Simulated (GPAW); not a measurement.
The O K edge of atom 3 in BaBiO3 (Pm-3m), with 2 Bi at 2.21 Å (linear, site symmetry 4/mmm), was computed in 2 ways: excited-electron core hole (neutral cell) and no core hole. Program and functional: GPAW, LDA, without spin-orbit coupling, Gaussian full width 0.9 eV up to 4 eV, rising linearly to 3.5 eV at 25 eV; cells of 5 and 20 atoms (the run without a hole in the smaller).

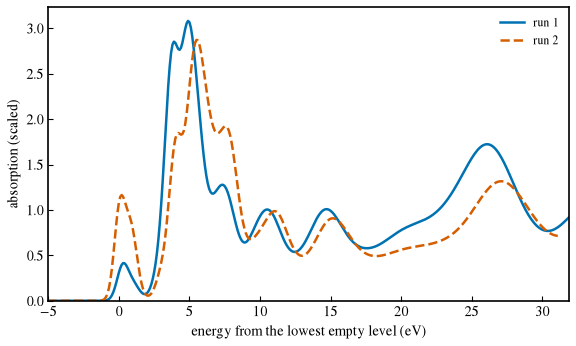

Each run is counted from its own lowest empty level or Fermi level and scaled to a mean of 1 over its first 20 eV.

Question: Which run is which?

Run 1: excited-electron core hole (neutral cell) (area from −2 to 6 eV 8.5, main maxima 0.3 eV (0.41), 3.9 eV (2.85), 4.9 eV (3.08), 7.3 eV (1.28) and 14.7 eV (1.01)). Run 2: no core hole (area from −2 to 6 eV 7.7, main maxima 0.2 eV (1.16), 5.5 eV (2.87), 7.6 eV (1.92) and 11.0 eV (0.99)). With each curve scaled to its own mean, the area from −2 to 6 eV with the hole is 8.5 against 7.7, and the centre of weight from −1 to 20 eV moves by +0.4 eV (first and strongest maxima below 20 eV: 0.2 eV (1.16), 5.5 eV (2.87) and 7.6 eV (1.92) without the hole, 0.3 eV (0.41), 3.9 eV (2.85), 4.9 eV (3.08) and 7.3 eV (1.28) with it); the shape changes all the same, by 42 % r.m.s.

Wall times of the underlying runs (GPAW, LDA, BaBiO3, cutoff 500 eV), all on 4 MPI ranks of Arm Neoverse V2, shared host:

| run | atoms | k-mesh | spectrum's k-mesh | empty bands | core hole | wall time |
| --- | --- | --- | --- | --- | --- | --- |
| SCF | 5 | 6×6×6 | – | – | – | 13 s |
| core-level spectrum | 5 | 8×8×8 | 7×7×7 | 55 | – | 46 s |
| core-level spectrum | 20 | 4×4×4 | 5×5×5 | 209 | XCH | 12 min |

[Hosts, paths, dates, database ids (printed as entryN), source tags and the programs' standing remarks are cut or masked in the printed files.]

[Lists of maxima count a maximum above −3 eV only where it reaches 4 % of the highest in the window and stands out from its surroundings by 2 % of it (1.5 % where it reaches 55 %); shoulders and weaker maxima are passed over, and of the rest the first, up to two pre-edge ones and the few strongest are named.]
